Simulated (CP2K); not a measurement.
**CClF3 (SMILES FC(F)(F)Cl) at B3LYP/def2-SVPD**

Aim: the energy change on altering one bond length of CClF3 at B3LYP/def2-SVPD, from 2 runs. 

Program for the calculation: CP2K 2026.2.

**The experiment to reproduce.**

From NIST CCCBDB, for the gas: dipole moment 0.5 D.

How close the calculation comes is told below.

### Step 1. The system as given

CClF3 has 5 atoms, charge 0, and is taken as a singlet. SMILES: `FC(F)(F)Cl`. The coordinates come from a PBE0-D4/def2-TZVP relaxation.

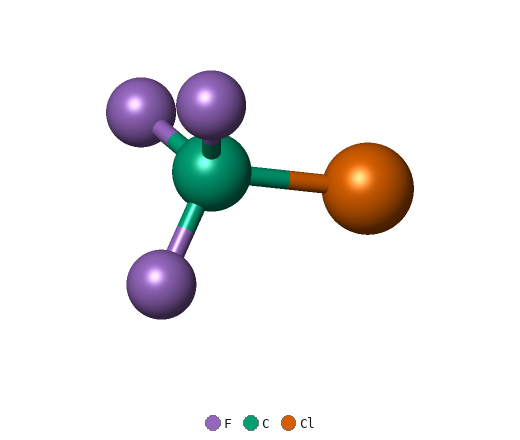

Viewed from a chosen angle; fluorine purple, carbon teal, chlorine orange.

### Step 2. The energy at B3LYP/def2-SVPD

molecule.xyz

```xyz
5

F      0.213700     0.019100     1.326100
C     -0.002200    -0.082500     0.026100
F     -1.249600    -0.474600    -0.167100
F      0.811700    -0.999000    -0.468500
Cl     0.276300     1.463300    -0.758000
```

molecule.inp

```
&GLOBAL
  PROJECT molecule
  RUN_TYPE ENERGY
  PRINT_LEVEL MEDIUM
&END GLOBAL

&FORCE_EVAL
  METHOD Quickstep
  &DFT
    BASIS_SET_FILE_NAME ./def2_svpd.basis
    POTENTIAL_FILE_NAME POTENTIAL
    &QS
      METHOD GAPW
      EPS_DEFAULT 1.0E-10
    &END QS
    ! plane-wave cutoff in Ry
    &MGRID
      CUTOFF 280
      REL_CUTOFF 50
      NGRIDS 4
    &END MGRID
    &POISSON
      PERIODIC NONE
      POISSON_SOLVER MULTIPOLE
    &END POISSON
    &SCF
      SCF_GUESS ATOMIC
      EPS_SCF 1.0E-07
      MAX_SCF 150
      ADDED_MOS 3
      &DIAGONALIZATION
        ALGORITHM STANDARD
      &END DIAGONALIZATION
      &MIXING
        METHOD DIRECT_P_MIXING
        ALPHA 0.4
      &END MIXING
    &END SCF
    ! functional
    &XC
      &XC_FUNCTIONAL
        &HYB_GGA_XC_B3LYP
        &END HYB_GGA_XC_B3LYP
      &END XC_FUNCTIONAL
      &HF
        FRACTION 0.2
        &SCREENING
          EPS_SCHWARZ 1.0E-10
        &END SCREENING
        &MEMORY
          MAX_MEMORY 1050
        &END MEMORY
      &END HF
    &END XC
    ! extra output
    &PRINT
      &MOMENTS
        PERIODIC F
        REFERENCE COM
        MAX_MOMENT 1
      &END MOMENTS
      &MO ON
        ENERGIES T
        OCCUPATION_NUMBERS T
        NDIGITS 6
        &EACH
          QS_SCF 0
        &END EACH
        ADD_LAST NUMERIC
      &END MO
      &LOWDIN ON
      &END LOWDIN
      &HIRSHFELD OFF
      &END HIRSHFELD
    &END PRINT
  &END DFT
  ! structure
  &SUBSYS
    ! box in angstrom
    &CELL
      ABC 10.7 11.1 10.7
      PERIODIC NONE
    &END CELL
    &TOPOLOGY
      COORD_FILE_NAME molecule.xyz
      COORD_FILE_FORMAT XYZ
      &CENTER_COORDINATES
      &END CENTER_COORDINATES
    &END TOPOLOGY
    &KIND F
      BASIS_SET def2-SVPD
      POTENTIAL ALL
      LEBEDEV_GRID 194
      RADIAL_GRID 100
    &END KIND
    &KIND C
      BASIS_SET def2-SVPD
      POTENTIAL ALL
      LEBEDEV_GRID 194
      RADIAL_GRID 100
    &END KIND
    &KIND Cl
      BASIS_SET def2-SVPD
      POTENTIAL ALL
      LEBEDEV_GRID 194
      RADIAL_GRID 100
    &END KIND
  &END SUBSYS
&END FORCE_EVAL
```

Run with:

```bash
$ OMP_NUM_THREADS=1 cp2k.psmp -i molecule.inp > molecule.out 2>&1
```

Output:

```text
CP2K| version string:                                       CP2K version 2026.2
[...]
 GLOBAL| Method name                                                        CP2K
[...]
 GLOBAL| Run type                                                         ENERGY
[...]
 DFT| Spin restricted Kohn-Sham (RKS) calculation                            RKS
 DFT| Multiplicity                                                             1
[...]
 DFT| Charge                                                                   0
[...]
 FUNCTIONAL| HYB_GGA_XC_B3LYP:
[...]
 QS| Method:                                                                GAPW
[...]
 QS| Density cutoff [a.u.]:                                                140.0
[...]
 QS| Relative density cutoff [a.u.]:                                        25.0
[...]
                             - Atoms:                                          5
[...]
                             - Spherical basis functions:                    116
[...]
 Number of electrons:                                                         50
[...]
     1 P_Mix/Diag. 0.40E+00    7.3     0.61346653      -798.3823259467 -7.98E+02
[...]
    13 DIIS/Diag.  0.11E-06    2.1     0.00000010      -797.4705191377 -2.27E-13
  *** SCF run converged in    13 steps ***
[...]
  Overlap energy of the core charge distribution:               0.00000010599671
  Self energy of the core charge distribution:               -541.64534207015492
  Core Hamiltonian energy:                                   -286.60409420439998
  Hartree energy:                                              78.00376437268781
  Exchange-correlation energy:                                -13.29373057456341
  Hartree-Fock Exchange energy:                               -12.55890600718406
[...]
                     Mulliken Population Analysis
 #  Atom  Element  Kind  Atomic population                           Net charge
       1     F        1          9.342482                             -0.342482
       2     C        2          4.623507                              1.376493
       3     F        1          9.342548                             -0.342548
       4     F        1          9.342687                             -0.342687
       5     Cl       3         17.348776                             -0.348776
 # Total charge                             50.000000                 -0.000000
[...]
  Dipole moment [Debye]
    X=  0.6066754E-01 Y=  0.3409393E+00 Z= -0.1702252E+00  Total=      0.3858714
 ENERGY| Total FORCE_EVAL ( QS ) energy [hartree]           -797.470519137705310
[...]
```

Wall time 33 s (1 thread of Arm Neoverse V1, shared host); peak memory 0.78 GiB.

### Step 3. The distorted shape at the same level

molecule.xyz

```xyz
5

F     -0.009092    -1.217498     1.953359
C     -0.224992    -1.319098     0.653359
F     -1.472392    -1.711198     0.460159
F      0.588908    -2.235598     0.158759
Cl     0.276300     1.463300    -0.758000
```

calc.inp

```
&GLOBAL
  PROJECT_NAME calc
  RUN_TYPE ENERGY
  PRINT_LEVEL MEDIUM
&END GLOBAL

&FORCE_EVAL
  METHOD QS
  &DFT
    BASIS_SET_FILE_NAME ./def2_svpd.basis
    POTENTIAL_FILE_NAME POTENTIAL
    CHARGE 0
    MULTIPLICITY 1
    &QS
      METHOD GAPW
      EPS_DEFAULT 1.0E-10
    &END QS
    &MGRID
      CUTOFF 280
      REL_CUTOFF 50
      NGRIDS 4
    &END MGRID
    &POISSON
      PERIODIC NONE
      POISSON_SOLVER MULTIPOLE
    &END POISSON
    &SCF
      SCF_GUESS ATOMIC
      EPS_SCF 1.0E-06
      MAX_SCF 40
      &OT ON
        MINIMIZER DIIS
        PRECONDITIONER FULL_ALL
      &END OT
      &OUTER_SCF
        EPS_SCF 1.0E-06
        MAX_SCF 8
      &END OUTER_SCF
    &END SCF
    &XC
      &XC_FUNCTIONAL
        &HYB_GGA_XC_B3LYP
        &END HYB_GGA_XC_B3LYP
      &END XC_FUNCTIONAL
      &HF
        FRACTION 0.2
        &SCREENING
          EPS_SCHWARZ 1.0E-10
          SCREEN_ON_INITIAL_P F
        &END SCREENING
        &INTERACTION_POTENTIAL
          POTENTIAL_TYPE COULOMB
        &END INTERACTION_POTENTIAL
        &MEMORY
          MAX_MEMORY 1050
        &END MEMORY
      &END HF
    &END XC
    &PRINT
      &MOMENTS
        PERIODIC F
        REFERENCE COM
        MAX_MOMENT 1
      &END MOMENTS
      &MO_CUBES
        NLUMO 1
        NHOMO -1
        WRITE_CUBE F
      &END MO_CUBES
      &LOWDIN ON
      &END LOWDIN
      &HIRSHFELD OFF
      &END HIRSHFELD
      &MO_MOLDEN ON
        NDIGITS 8
        NLUMO 1
      &END MO_MOLDEN
    &END PRINT
  &END DFT
  &SUBSYS
    &CELL
      ABC [angstrom] 10.7 12.3 11.3
      PERIODIC NONE
    &END CELL
    &TOPOLOGY
      COORD_FILE_NAME molecule.xyz
      COORD_FILE_FORMAT XYZ
      &CENTER_COORDINATES
      &END CENTER_COORDINATES
    &END TOPOLOGY
    &KIND F
      BASIS_SET def2-SVPD
      POTENTIAL ALL
      LEBEDEV_GRID 194
      RADIAL_GRID 100
    &END KIND
    &KIND C
      BASIS_SET def2-SVPD
      POTENTIAL ALL
      LEBEDEV_GRID 194
      RADIAL_GRID 100
    &END KIND
    &KIND Cl
      BASIS_SET def2-SVPD
      POTENTIAL ALL
      LEBEDEV_GRID 194
      RADIAL_GRID 100
    &END KIND
  &END SUBSYS
&END FORCE_EVAL
```

Run with:

```bash
$ OMP_NUM_THREADS=1 cp2k.psmp -i calc.inp > calc.out 2>&1
```

Output, cut to the lines that bear on the results:

```text
CP2K| version string:                                       CP2K version 2026.2
[...]
 GLOBAL| Method name                                                        CP2K
[...]
 GLOBAL| Run type                                                         ENERGY
[...]
 DFT| Spin restricted Kohn-Sham (RKS) calculation                            RKS
 DFT| Multiplicity                                                             1
[...]
 DFT| Charge                                                                   0
[...]
 FUNCTIONAL| HYB_GGA_XC_B3LYP:
[...]
 QS| Method:                                                                GAPW
[...]
 QS| Density cutoff [a.u.]:                                                140.0
[...]
 QS| Relative density cutoff [a.u.]:                                        25.0
[...]
                             - Atoms:                                          5
[...]
                             - Spherical basis functions:                    116
[...]
 Number of electrons:                                                         50
[...]
     1 OT DIIS     0.15E+00    7.1     0.17624938      -786.3814066597 -7.86E+02
[...]
    13 OT DIIS     0.15E+00    2.4     0.00000059      -797.3391552721 -1.37E-08
  *** SCF run converged in    13 steps ***
[...]
  Overlap energy of the core charge distribution:               0.00000008400644
  Self energy of the core charge distribution:               -541.64534207015492
  Core Hamiltonian energy:                                   -287.14141753442971
  Hartree energy:                                              78.49744785754226
  Exchange-correlation energy:                                -13.13894454425855
  Hartree-Fock Exchange energy:                               -12.49657375515250
[...]
 WARNING : did not converge in ot_eigensolver
 number of iterations          299  exceeded maximum
 current gradient / target gradient   1.2474580821725271E-005  /    1.0000000000000001E-005
[...]
                     Mulliken Population Analysis
 #  Atom  Element  Kind  Atomic population                           Net charge
[...]
  Dipole moment [Debye]
    X= -0.5273937E+00 Y= -0.2908884E+01 Z=  0.1479653E+01  Total=      3.3059228
[...]
 HOMO - LUMO gap [eV] :    1.850406
 ENERGY| Total FORCE_EVAL ( QS ) energy [hartree]           -797.339155272087055
[...]
```

Wall time 2.2 min (1 thread of Arm Neoverse V1, shared host); peak memory 0.85 GiB.

### Step 4. Outcome

At B3LYP/def2-SVPD:

| quantity | value |
| --- | --- |
| first shape: total energy | -797.47052 Eh |
| first shape: dipole moment | 0.39 D |
| first shape: HOMO energy | -9.88 eV |
| first shape: LUMO energy | -0.55 eV |
| first shape: HOMO–LUMO gap | 9.34 eV |
| distorted shape: total energy | -797.33916 Eh |
| distorted shape: dipole moment | 3.31 D |
| distorted shape: HOMO energy | -8.44 eV |
| distorted shape: LUMO energy | -6.59 eV |
| distorted shape: HOMO–LUMO gap | 1.85 eV |
| energy change with the C2–Cl5 bond stretched from 1.756 to 3.160 Å | 3.575 eV |

One bond (distorted shape) is far stretched, which a spin-restricted single reference describes badly; a broken-symmetry solution may lie lower. With the C2–Cl5 bond stretched from 1.756 to 3.160 Å the energy rises by 3.57 eV (345 kJ/mol). The first shape isn't relaxed at this level, so the change isn't measured from a minimum. A restricted reference can't describe the breaking bond well at this length. The measured dipole moment is 0.50 D (NIST CCCBDB); the computed value is 0.11 D (23 %) too low.
